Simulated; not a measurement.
# B_i (void) in Si3N4 (P6_3/m), charge −1

One charge state (−1) of a interstitial in Si3N4 (P6_3/m), run in a cell of 126 host atoms with 1 B put in.

Calculated with an electronic-structure code; plane-wave PAW DFT, PBEsol; relaxation and single points of a defect supercell at fixed charge in a uniform background.

**1. The structure**

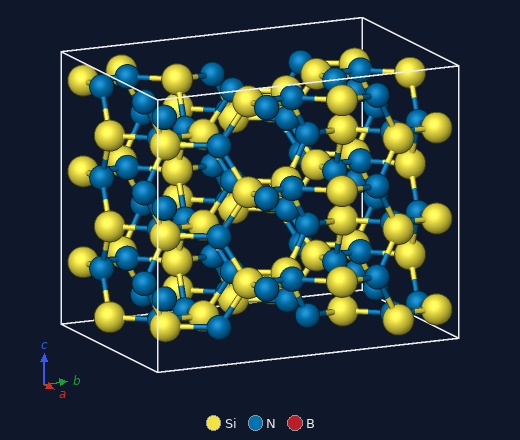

The cell as given, slightly off an axis (silicon yellow, nitrogen blue, boron red). Bonds to atoms that aren't drawn are left out. B lies hidden behind other atoms in this view.

The cell holds 127 atoms: 54 Si, 72 N and 1 B. Cell: a = 13.206 Å, b = 13.206 Å, c = 8.731 Å, α = 90.0°, β = 90.0°, γ = 120.0°. It derives from Si3N4 (space group P6_3/m). Nearest the centre at fractional (0.000, 1.000, 0.667): B127 at 0.00 Å, N121 at 2.52 Å, N117 at 2.52 Å, N112 at 2.52 Å, N76 at 2.52 Å, N69 at 2.52 Å, N84 at 2.52 Å, Si102 at 2.79 Å. The cell carries charge −1.

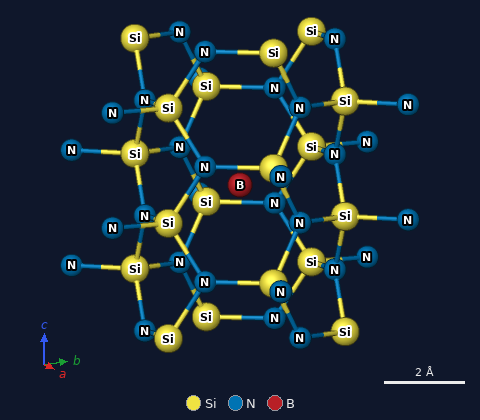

The atoms within 5 Å of the centre.

Screening for the image-charge correction: ε∞ = (4.29, 4.29, 4.37), ε0 = (8.29, 8.29, 8.25), from a response run on this crystal (DFPT, PBEsol) at that run's own cell.

The cell's shortest repeat is 8.7 Å.

**2. Relaxing the atoms, PBEsol**

Each atom starts 0.05 Å or so off its site in a random direction: a symmetric start keeps its symmetry, and would miss off-centre moves and Jahn–Teller distortions. Forces are taken at one point at (¼, ¼, ¼). The cell holds 1 electron more than the neutral one, with a uniform background that keeps it neutral on the whole.

qm1.relax/input.yaml

```yaml
crystal:
  lattice:
    - [11.43668588, 6.60297367, 0.0]
    - [-11.43668588, 6.60297367, 0.0]
    - [0.0, 0.0, 2.91025578]
  atoms:
    - { symbol: Si, position: [0.01950046, 0.80655545, 0.75] }
    - { symbol: Si, position: [0.3528338, 0.47322211, 0.75] }
    - { symbol: Si, position: [0.68616713, 0.13988878, 0.75] }
    - { symbol: Si, position: [0.21294502, 0.01950046, 0.25] }
    - { symbol: Si, position: [0.54627835, 0.68616713, 0.25] }
    - { symbol: Si, position: [0.87961168, 0.3528338, 0.25] }
    - { symbol: Si, position: [0.13988878, 0.45372165, 0.25] }
    - { symbol: Si, position: [0.47322211, 0.12038832, 0.25] }
    - { symbol: Si, position: [0.80655545, 0.78705498, 0.25] }
    - { symbol: Si, position: [0.19344455, 0.21294502, 0.75] }
    - { symbol: Si, position: [0.52677789, 0.87961168, 0.75] }
    - { symbol: Si, position: [0.86011122, 0.54627835, 0.75] }
    - { symbol: Si, position: [0.12038832, 0.6471662, 0.75] }
    - { symbol: Si, position: [0.45372165, 0.31383287, 0.75] }
    - { symbol: Si, position: [0.78705498, 0.98049954, 0.75] }
    - { symbol: Si, position: [0.31383287, 0.86011122, 0.25] }
    - { symbol: Si, position: [0.6471662, 0.52677789, 0.25] }
    - { symbol: Si, position: [0.98049954, 0.19344455, 0.25] }
    - { symbol: "N", position: [0.0, 0.66666667, 0.75] }
    - { symbol: "N", position: [0.33333333, 0.33333333, 0.75] }
    - { symbol: "N", position: [0.66666667, 0.0, 0.75] }
    - { symbol: "N", position: [0.0, 0.33333333, 0.25] }
    - { symbol: "N", position: [0.33333333, 0.0, 0.25] }
    - { symbol: "N", position: [0.66666667, 0.66666667, 0.25] }
    - { symbol: "N", position: [0.21345843, 0.45653274, 0.75] }
    - { symbol: "N", position: [0.54679176, 0.12319941, 0.75] }
    - { symbol: "N", position: [0.8801251, 0.78986608, 0.75] }
    - { symbol: "N", position: [0.09025902, 0.8801251, 0.25] }
    - { symbol: "N", position: [0.42359235, 0.54679176, 0.25] }
    - { symbol: "N", position: [0.75692569, 0.21345843, 0.25] }
    - { symbol: "N", position: [0.12319941, 0.57640765, 0.25] }
    - { symbol: "N", position: [0.45653274, 0.24307431, 0.25] }
    - { symbol: "N", position: [0.78986608, 0.90974098, 0.25] }
    - { symbol: "N", position: [0.21013392, 0.09025902, 0.75] }
    - { symbol: "N", position: [0.54346726, 0.75692569, 0.75] }
    - { symbol: "N", position: [0.87680059, 0.42359235, 0.75] }
    - { symbol: "N", position: [0.1198749, 0.21013392, 0.25] }
    - { symbol: "N", position: [0.45320824, 0.87680059, 0.25] }
    - { symbol: "N", position: [0.78654157, 0.54346726, 0.25] }
    - { symbol: "N", position: [0.24307431, 0.78654157, 0.75] }
    - { symbol: "N", position: [0.57640765, 0.45320824, 0.75] }
    - { symbol: "N", position: [0.90974098, 0.1198749, 0.75] }
  supercell: [1, 1, 3]
  defects: [{ interstitial: { symbol: B, position: [0.0, 1.0, 0.666667] } }]
total_charge: -1
basis:
  ecutwfc: 420
  xc_grid: 2
hamiltonian:
  xc: pbesol
  pseudopotentials: { kind: paw, paw: { folder: soft_1 }, xc_functional: pbe }
kpoints:
  mp_grid: { grid: [1, 1, 1], shift: [0.25, 0.25, 0.25] }
scf:
  occupations: { method: fixed }
  max_iter: 100
output:
  forces: true
  charged_corrections: { epsilon: [4.29, 4.29, 4.37], static_epsilon: [8.29, 8.29, 8.25] }
relax:
  f_tol: 0.02
  max_steps: 80
  random_displacement: { amplitude: 0.05, seed: 6138 }
checkpoint:
  write: "../qm1.relax.run"
  compress: false
  write_wavefunctions: true
  write_every: 100000
```

The run is started by

```
> dft run input.yaml --threads 4 --pin off --max-ram 15073MiB --backend cpu --events-out ev --progress --plain --runs-dir out
```

Numbers of over 12 decimals in the logs are rounded to 6 here.

The program printed:

```text
[... repeated set-up lines and file paths are left out, and long positions are rounded to six places ...]
Engine: dft, aarch64-unknown-linux-gnu
Pseudopotentials: kind: paw
Pseudopotential: Si, paw, valence charge 4, recommended cutoff 420 eV (normal), soft_1/Si.paw
Pseudopotential: N, paw, valence charge 5, recommended cutoff 420 eV (normal), soft_1/N.paw
Pseudopotential: B, paw, valence charge 3, recommended cutoff 420 eV (normal), soft_1/B.paw
Functional definition: PBEsol
  exchange = pbesol_x
  correlation = pbesol_c
Crystal: 127 atoms, lattice volume = 1318.628 Å³
Basis set: ecut = 420 eV, 25805 PW (Γ), exchange–correlation on 180×180×120 points (8 copies of the dense FFT grid, shifted against one another)
Bands: 417, of which v1, the nominal top of the filled ones, is band 290 counted from 1 (289 counted from 0)
Symmetry: 1 space group operations
k-points: 1
Non-local potential: Si, projectors of the file, l = 0: 2, l = 1: 2, l = 2: 1
Non-local potential: N, projectors of the file, l = 0: 2, l = 1: 2, l = 2: 1
Non-local potential: B, projectors of the file, l = 0: 2, l = 1: 2, l = 2: 1
PAW form: soft (Blöchl's): semilocal exchange-correlation on the pseudo side does not see the compensation charge
PAW frozen core: Si, regenerated for the run's functional, and the local potential with it (the file was generated under x = pbe(κ = 0.804, μ = 0.219515), c = pbe(β = 0.066725))
PAW frozen core: N, regenerated for the run's functional, and the local potential with it (the file was generated under x = pbe(κ = 0.804, μ = 0.219515), c = pbe(β = 0.066725))
PAW frozen core: B, regenerated for the run's functional, and the local potential with it (the file was generated under x = pbe(κ = 0.804, μ = 0.219515), c = pbe(β = 0.066725))
PAW one-centre angular grid: Si, 110 points (default); XC on 64 Gauss nodes
PAW one-centre angular grid: N, 110 points (default); XC on 64 Gauss nodes
PAW one-centre angular grid: B, 110 points (default); XC on 64 Gauss nodes
Initial density: superposition of atomic densities (chi_scale 0.1, normalization cell, long waves kept (reshape's long-wave potential 0.15 eV rms))
Initial wavefunctions: pseudopotential atomic-orbital guess
Functional: x = pbesol(κ = 0.804, μ = 0.123457), c = pbesol(β = 0.046)
SCF iter   1: F=—  HF=-61186.738492 eV  |F-HF|=—  |Δ(HF+E_count)|=         —  Δρ=1.46e-1  dr2=2.96e2  ethr=3.10e-3  ⟨swp⟩=6.0  Hψ=1655  notcnv=0  defer=125
preconditioner: auto → Resta (q_TF=auto, 2.379 Å⁻¹)  ε∞=3.6  [insulator: Δε(μ)=0.483 eV  Ē_g=15.262 eV  n_scr=282 (ndim 8)  ℏωp=24.6 eV  f_vac=0.008  ε∞_Penn≈3.6]
SCF iter   2: F=—  HF=-61097.279846 eV  |F-HF|=—  |Δ(HF+E_count)|=    8.95e1  Δρ=4.82e-2  dr2=1.82e1  ethr=3.10e-3  ⟨swp⟩=4.0  Hψ=948  notcnv=0  defer=122
SCF iter   3: F=—  HF=-61093.946066 eV  |F-HF|=—  |Δ(HF+E_count)|=    3.33e0  Δρ=2.33e-2  dr2=4.14e0  ethr=3.10e-3  ⟨swp⟩=3.0  Hψ=307  notcnv=0  defer=124
SCF iter   4: F=—  HF=-61093.723040 eV  |F-HF|=—  |Δ(HF+E_count)|=   2.23e-1  Δρ=7.07e-3  dr2=2.28e0  ethr=7.14e-4  ⟨swp⟩=4.0  Hψ=493  notcnv=0  defer=125
SCF iter   5: F=—  HF=-61093.358226 eV  |F-HF|=—  |Δ(HF+E_count)|=   3.65e-1  Δρ=2.18e-3  dr2=1.61e-1  ethr=3.94e-4  ⟨swp⟩=4.0  Hψ=436  notcnv=0  defer=124
SCF iter   6: F=—  HF=-61093.393950 eV  |F-HF|=—  |Δ(HF+E_count)|=   3.57e-2  Δρ=2.27e-3  dr2=3.29e-1  ethr=2.78e-5  ⟨swp⟩=6.0  Hψ=725  notcnv=0  defer=124
SCF iter   7: F=—  HF=-61093.372184 eV  |F-HF|=—  |Δ(HF+E_count)|=   2.18e-2  Δρ=4.51e-4  dr2=3.43e-3  ethr=2.78e-5  ⟨swp⟩=5.0  Hψ=360  notcnv=0  defer=125
SCF iter   8: F=—  HF=-61093.372199 eV  |F-HF|=—  |Δ(HF+E_count)|=   1.50e-5  Δρ=1.62e-4  dr2=5.95e-4  ethr=5.91e-7  ⟨swp⟩=3.0  Hψ=637  notcnv=0  defer=125
SCF iter   9: F=—  HF=-61093.372632 eV  |F-HF|=—  |Δ(HF+E_count)|=   4.33e-4  Δρ=6.61e-5  dr2=1.01e-4  ethr=1.03e-7  ⟨swp⟩=2.0  Hψ=545  notcnv=0  defer=125
SCF iter  10: F=—  HF=-61093.372728 eV  |F-HF|=—  |Δ(HF+E_count)|=   9.58e-5  Δρ=2.96e-5  dr2=2.64e-5  ethr=1.74e-8  ⟨swp⟩=3.0  Hψ=553  notcnv=0  defer=125
SCF iter  11: F=-61093.372727 eV  HF=-61093.372734 eV  |F-HF|=7.10e-6  |Δ(HF+E_count)|=   6.10e-6  Δρ=1.94e-5  dr2=9.98e-6  ethr=1.72e-9  ⟨swp⟩=5.0  Hψ=1201  notcnv=0
SCF 1 converged in 11 iterations: F = -61093.372727 eV  dr2 = 9.98e-6
  greatest PAW one-centre occupation: 0.797 electrons in one spin orbital (limit 2), on the N atom at site 116 (counted from 0), in its partial waves of l = 0
relax step   1: F+E_penalty+E_count = -61093.37272653 eV  Δ(F+E_penalty+E_count) = +0.000e0 eV  max|allowed force component| = 3.304e0 eV/Å  Δτ_max = 0.0000 Å  (11 SCF iters, dr2 threshold 1.00e-5 eV, accepted)
[... the SCF cycles and remarks between the steps are left out from here to the last step ...]
relax step   2: F+E_penalty+E_count = -61096.87723934 eV  Δ(F+E_penalty+E_count) = -3.505e0 eV  max|allowed force component| = 1.884e0 eV/Å  Δτ_max = 0.0883 Å  (5 SCF iters, dr2 threshold 1.00e-4 eV, accepted)
relax step   3: F+E_penalty+E_count = -61098.58068090 eV  Δ(F+E_penalty+E_count) = -1.703e0 eV  max|allowed force component| = 3.771e-1 eV/Å  Δτ_max = 0.1043 Å  (6 SCF iters, dr2 threshold 1.00e-4 eV, accepted)
relax step   4: F+E_penalty+E_count = -61098.64487306 eV  Δ(F+E_penalty+E_count) = -6.419e-2 eV  max|allowed force component| = 2.359e-1 eV/Å  Δτ_max = 0.1949 Å  (7 SCF iters, dr2 threshold 8.89e-6 eV, accepted)
relax step   5: F+E_penalty+E_count = -61098.69129549 eV  Δ(F+E_penalty+E_count) = -4.642e-2 eV  max|allowed force component| = 5.145e-1 eV/Å  Δτ_max = 0.0786 Å  (7 SCF iters, dr2 threshold 3.48e-6 eV, accepted)
relax step   6: F+E_penalty+E_count = -61098.84958702 eV  Δ(F+E_penalty+E_count) = -1.583e-1 eV  max|allowed force component| = 1.259e0 eV/Å  Δτ_max = 0.1914 Å  (5 SCF iters, dr2 threshold 1.00e-4 eV, accepted)
relax step   7: F+E_penalty+E_count = -61099.14183764 eV  Δ(F+E_penalty+E_count) = -2.923e-1 eV  max|allowed force component| = 1.352e0 eV/Å  Δτ_max = 0.1951 Å  (6 SCF iters, dr2 threshold 1.00e-4 eV, accepted)
relax step   8: F+E_penalty+E_count = -61099.32580162 eV  Δ(F+E_penalty+E_count) = -1.840e-1 eV  max|allowed force component| = 1.550e0 eV/Å  Δτ_max = 0.1951 Å  (6 SCF iters, dr2 threshold 1.00e-4 eV, accepted)
relax step   9: F+E_penalty+E_count = -61099.45067999 eV  Δ(F+E_penalty+E_count) = -1.249e-1 eV  max|allowed force component| = 6.203e-1 eV/Å  Δτ_max = 0.2000 Å  (6 SCF iters, dr2 threshold 1.00e-4 eV, accepted)
relax step  10: F+E_penalty+E_count = -61099.60271508 eV  Δ(F+E_penalty+E_count) = -1.520e-1 eV  max|allowed force component| = 4.070e-1 eV/Å  Δτ_max = 0.0423 Å  (5 SCF iters, dr2 threshold 6.16e-5 eV, accepted)
[...]
relax step  15: F+E_penalty+E_count = -61099.72782297 eV  Δ(F+E_penalty+E_count) = -9.436e-3 eV  max|allowed force component| = 1.586e-1 eV/Å  Δτ_max = 0.0716 Å  (6 SCF iters, dr2 threshold 4.00e-6 eV, accepted)
relax step  16: F+E_penalty+E_count = -61099.74143961 eV  Δ(F+E_penalty+E_count) = -1.362e-2 eV  max|allowed force component| = 2.223e-1 eV/Å  Δτ_max = 0.0769 Å  (5 SCF iters, dr2 threshold 1.76e-5 eV, accepted)
relax step  17: F+E_penalty+E_count = -61099.76510388 eV  Δ(F+E_penalty+E_count) = -2.366e-2 eV  max|allowed force component| = 3.381e-1 eV/Å  Δτ_max = 0.0712 Å  (5 SCF iters, dr2 threshold 4.94e-5 eV, accepted)
relax step  18: F+E_penalty+E_count = -61099.80900339 eV  Δ(F+E_penalty+E_count) = -4.390e-2 eV  max|allowed force component| = 5.785e-1 eV/Å  Δτ_max = 0.1134 Å  (5 SCF iters, dr2 threshold 1.00e-4 eV, accepted)
relax step  19: F+E_penalty+E_count = -61099.87430012 eV  Δ(F+E_penalty+E_count) = -6.530e-2 eV  max|allowed force component| = 5.349e-1 eV/Å  Δτ_max = 0.0574 Å  (5 SCF iters, dr2 threshold 1.00e-4 eV, accepted)
relax step  20: F+E_penalty+E_count = -61100.03189839 eV  Δ(F+E_penalty+E_count) = -1.576e-1 eV  max|allowed force component| = 2.551e-1 eV/Å  Δτ_max = 0.1952 Å  (6 SCF iters, dr2 threshold 1.00e-4 eV, accepted)
relax step  21: F+E_penalty+E_count = -61100.04998926 eV  Δ(F+E_penalty+E_count) = -1.809e-2 eV  max|allowed force component| = 3.250e-1 eV/Å  Δτ_max = 0.0658 Å  (5 SCF iters, dr2 threshold 1.48e-5 eV, accepted)
relax step  22: F+E_penalty+E_count = -61100.06946181 eV  Δ(F+E_penalty+E_count) = -1.947e-2 eV  max|allowed force component| = 2.809e-1 eV/Å  Δτ_max = 0.0392 Å  (5 SCF iters, dr2 threshold 2.40e-5 eV, accepted)
relax step  23: F+E_penalty+E_count = -61100.06968379 eV  Δ(F+E_penalty+E_count) = -2.220e-4 eV  max|allowed force component| = 2.487e-1 eV/Å  Δτ_max = 0.0426 Å  (5 SCF iters, dr2 threshold 5.89e-5 eV, accepted)
relax step  24: F+E_penalty+E_count = -61100.08122521 eV  Δ(F+E_penalty+E_count) = -1.154e-2 eV  max|allowed force component| = 1.019e-1 eV/Å  Δτ_max = 0.0302 Å  (4 SCF iters, dr2 threshold 4.62e-5 eV, accepted)
relax step  25: F+E_penalty+E_count = -61100.08452142 eV  Δ(F+E_penalty+E_count) = -3.296e-3 eV  max|allowed force component| = 4.061e-2 eV/Å  Δτ_max = 0.0287 Å  (5 SCF iters, dr2 threshold 1.75e-6 eV, accepted)
SCF iter   1: F=—  HF=-61100.086147 eV  |F-HF|=—  |Δ(HF+E_count)|=         —  Δρ=3.72e-4  dr2=1.42e-3  ethr=4.08e-6  ⟨swp⟩=5.0  Hψ=799  notcnv=0  defer=125
SCF iter   2: F=—  HF=-61100.085810 eV  |F-HF|=—  |Δ(HF+E_count)|=   3.37e-4  Δρ=1.93e-4  dr2=3.49e-4  ethr=2.45e-7  ⟨swp⟩=3.0  Hψ=623  notcnv=0  defer=125
SCF iter   3: F=—  HF=-61100.085715 eV  |F-HF|=—  |Δ(HF+E_count)|=   9.51e-5  Δρ=5.24e-5  dr2=3.16e-5  ethr=6.02e-8  ⟨swp⟩=2.0  Hψ=514  notcnv=0  defer=123
SCF iter   4: F=—  HF=-61100.084851 eV  |F-HF|=—  |Δ(HF+E_count)|=   8.63e-4  Δρ=1.36e-5  dr2=1.78e-6  ethr=5.44e-9  ⟨swp⟩=2.0  Hψ=584  notcnv=0  defer=123
SCF iter   5: F=—  HF=-61100.084852 eV  |F-HF|=—  |Δ(HF+E_count)|=   1.59e-7  Δρ=3.47e-6  dr2=1.80e-7  ethr=3.07e-10  ⟨swp⟩=2.0  Hψ=546  notcnv=0  defer=123
SCF iter   6: F=-61100.084852 eV  HF=-61100.084852 eV  |F-HF|=3.61e-9  |Δ(HF+E_count)|=   4.95e-8  Δρ=1.53e-6  dr2=3.19e-8  ethr=1.72e-11  ⟨swp⟩=4.0  Hψ=1263  notcnv=0
SCF 26 converged in 6 iterations: F = -61100.084852 eV  dr2 = 3.19e-8
relax step  26: F+E_penalty+E_count = -61100.08485168 eV  Δ(F+E_penalty+E_count) = -3.303e-4 eV  max|allowed force component| = 1.789e-2 eV/Å  Δτ_max = 0.0048 Å  (6 SCF iters, accepted)
NSCF: frozen V_eff on 1 k-points
the band table was solved once a step of the walk had ended and its energy, with any forces and stress, was formed, with the checks that follow a solve (2194 applications of the Hamiltonian). They found nothing against the state; [...]
SCF converged after 6 iterations
Free energy (F): -61100.084852 eV
Harris-Foulkes:  -61100.084852 eV  (|F-HF|=3.61e-9)
Internal energy: -61100.084852 eV  (E = F + TS)
E sigma→0 (E₀):  -61100.084852 eV
Fermi energy:    10.007882 eV
--- Per-component energies (eV) ---
  E_band       = 549.555322
  E_kinetic    = 12016.004061
  E_local      = -18059.217040  (includes V_loc(G=0)·N_el)
  E_nonlocal   = 3685.697484
  E_hartree    = 6346.143411
  E_xc         = -7417.193077
  E_vxc        = -8184.072731  (∫ρ·V_xc dr)
  E_paw        = -35870.588676  (= ΣΔE_a)
  E_vpaw       = -1601.208607  (= ΣTr[D̂ρ^β])
  E_aug_tail   = 0.064454  (compensation charges beyond the density's cutoff)
  E_ewald      = -21804.737572
  E_core_change = 3.742103  (= ΣΔE_core)
  E_smearing   = -0.000000  (= −TS)
  E_closure    = 0.000000  (closes the sum)
  E_deformation_potential = -16.381094  (in the stress; not in F)
  Σ components = -61100.084852   (vs F -61100.084852, Δ=0.00e0)
--- Forces (eV/Å), atoms counted from 1 ---
  atom   1  Si    -0.00441967     0.00505604     0.00242435
  atom   2  Si    -0.00280658     0.00356973    -0.00245965
  [... 66 atoms left out ...]
  atom  69  N      0.00615925    -0.00974210     0.00242427
  [... 6 atoms left out ...]
  atom  76  N      0.00008110    -0.00179260    -0.00164009
  [... 7 atoms left out ...]
  atom  84  N     -0.00245972    -0.00123902    -0.00657161
  [... 3 atoms left out ...]
  atom  88  Si     0.00617244    -0.00539501     0.00072366
  [... 4 atoms left out ...]
  atom  93  Si     0.00225193    -0.00738372     0.00235531
  [... 8 atoms left out ...]
  atom 102  Si     0.00383000    -0.00692361     0.00704330
  [... 9 atoms left out ...]
  atom 112  N     -0.00031257     0.00534367    -0.00079741
  [... 4 atoms left out ...]
  atom 117  N      0.00784240    -0.00186814    -0.00912681
  [... 3 atoms left out ...]
  atom 121  N      0.00035352    -0.00053497    -0.00738623
  [... 5 atoms left out ...]
  atom 127  B      0.00072437     0.00142526    -0.00094810
  max |Σ_I F_I| component: 2.87e-5 eV/Å
--- Charged-cell corrections in eV (Makov–Payne, q = -1.000 e, ε = [8.290, 8.290, 8.250]) ---
  F (periodic)     = -61100.084852  (uncorrected; the corrections below are reported, never added to it)
  E_corr1          = +0.218289  (monopole, q²α_M/2ε̄L, of the cell on which ε is isotropic)
  F Makov-Payne    = -61099.866562  (F + E_corr1; no measured alignment; for a localised charge, not one spread in a band: unchecked)
  no potential alignment in this run, which stands beside a crystal: run the host's input off dft write-host-input, and read the two finished runs by dft place-levels (neither reads a slab, a wire or a sheet, whose cell leaves a vacuum)
--- Band table (eV) ---
  k-point 0: bands = ["-9.8241", "-9.6653", "-9.5829", "-9.2313", [... 409 left out ...] "17.2281", "17.2457", "17.2632", "17.2989"]
--- Relaxed structure (26 steps of the walk, 26 accepted, 0 SCFs on fresh bases) ---
  F+E_penalty+E_count = -61100.08485168 eV   max|allowed force component| = 1.789e-2 eV/Å
  atoms:
    - { symbol: Si, position: [0.019642, 0.807365, 0.250571] }
    - { symbol: Si, position: [0.353087, 0.472213, 0.250681] }
    [... 66 atoms left out ...]
    - { symbol: N, position: [0.874475, 0.781183, 0.583749] }
    [... 6 atoms left out ...]
    - { symbol: N, position: [0.225449, 0.092800, 0.583676] }
    [... 7 atoms left out ...]
    - { symbol: N, position: [0.922126, 0.131441, 0.583630] }
    [... 3 atoms left out ...]
    - { symbol: Si, position: [0.216892, 0.019247, 0.750114] }
    [... 4 atoms left out ...]
    - { symbol: Si, position: [0.803504, 0.782356, 0.751995] }
    [... 8 atoms left out ...]
    - { symbol: Si, position: [0.984069, 0.204227, 0.759471] }
    [... 9 atoms left out ...]
    - { symbol: N, position: [0.090579, 0.881242, 0.750415] }
    [... 4 atoms left out ...]
    - { symbol: N, position: [0.779709, 0.900296, 0.758566] }
    [... 3 atoms left out ...]
    - { symbol: N, position: [0.121815, 0.221268, 0.761556] }
    [... 5 atoms left out ...]
    - { symbol: B, position: [-0.015191, 0.047466, 0.584098] }
```

Wall time 8.8 min (4 threads of Arm Neoverse V2, shared host); peak memory 3.1 GiB.

[end of part 1 of 2]

[Logs are printed without paths, hosts, clocks, repeated set-up lines and the standing remarks that a program may print on its own settings, such as how far it seeks lower states.]

[Hosts, paths, dates, database ids (printed as entryN), source tags and the programs' standing remarks are cut or masked in the printed files.]

[A defect's name tells the site on which it was built; relaxed atoms can leave that site.]

[For some hosts the program warned that the k-mesh of the response run may be too coarse for force constants and the static dielectric constant; such warnings are not shown here.]
